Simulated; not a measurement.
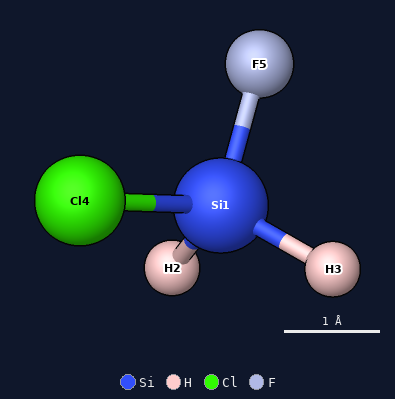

*The structure as given in the input (ball-and-stick view, seen at a tilt; atoms are numbered from 1 in the order of the input).*

## SiH2ClF: single-point calculation

- system: SiH2ClF
- method: RKS wB97X-V/def2-TZVPP

The geometry comes from this level: PBE0-D4/def2-TZVP.

**Input**
```yaml
crystal:
  periodic: [false, false, false]
  atoms:
    - {symbol: Si, position_ang: [-0.777443, 0.258747, -0.382889]}
    - {symbol: H, position_ang: [-0.401067, -0.771376, -1.369371]}
    - {symbol: H, position_ang: [-1.355623, -0.293138, 0.856904]}
    - {symbol: Cl, position_ang: [-2.129179, 1.520800, -1.233577]}
    - {symbol: F, position_ang: [0.525999, 1.084276, -0.001352]}
basis:
  gaussian: {orbitals: def2-TZVPP}
hamiltonian: {xc: {name: wB97X-V}}
```

Machine: 4 threads of Intel Xeon @ 2.70GHz, 180 GiB of memory available, shared host.

Command:
```bash
dft run in.yaml --threads 4 --pin off --events-out ev --progress --plain --max-ram 9574MiB
```

**Log**
```
Functional definition: wB97X-V
  name "wB97X-V"
  cite "Mardirossian & Head-Gordon, Phys. Chem. Chem. Phys. 16, 9904 (2014) doi:10.1039/C3CP54374A"
  cite "Becke, J. Chem. Phys. 107, 8554 (1997) doi:10.1063/1.475007"
  cite "Vydrov & Van Voorhis, J. Chem. Phys. 133, 244103 (2010) doi:10.1063/1.3521275"
  parameter omega = 0.3/bohr
  parameter cx = 0.167
  parameter cx1 = 0.603
  parameter cx2 = 1.194
  parameter css0 = 0.556
  parameter css1 = -0.257
  parameter cos0 = 1.219
  parameter cos1 = -1.850
  parameter b = 6.0
  parameter c = 0.01
  exchange = spin_sum(e_x_unif_sr(omega)*poly(b97_u_x, 1 - cx, cx1, cx2)) + cx*exact_x_sr(omega) + exact_x_lr(omega)
  correlation = spin_sum(e_c_pw_same_spin*poly(b97_u_same, css0, css1))
      + integral(e_c_pw_opposite_spin*poly(b97_u_opposite, cos0, cos1)) + vv10(b, c)
875 factors; their error is unknown
162 factors; integrals over basis functions are off by at most 3.5e-5 eV
mean field evaluation 1: about -23149.0675 eV, gradient 3.1e1 eV
mean field evaluation 2: about -23148.9471 eV, gradient 3.6e1 eV
mean field evaluation 4: about -23150.6053 eV, gradient 1.0e0 eV
mean field evaluation 8: about -23150.6441 eV, gradient 1.2e-1 eV
mean field evaluation 16: about -23150.6441 eV, gradient 4.9e-5 eV
mean field -23150.64413999 eV, -850.7704800744 hartree, gradient 4.9e-5 eV, S^2 0.000000; 0 other end points of the search recorded, 0 dependent functions left out
reference -23150.64413844 eV, -850.7704800176 hartree; 21, 21 occupied and 122, 122 virtual orbitals, 875 factors
Total energy: -23150.64413844 eV, -850.7704800176 hartree
```

**Summary**

| quantity | value |
| --- | --- |
| outcome | converged |
| total energy | −23150.6441 eV |
| SCF solution under orbital rotations | stable |
| wall time | 2.6 s (CPU time 8.4 s) |
| peak memory | 0.45 GiB |
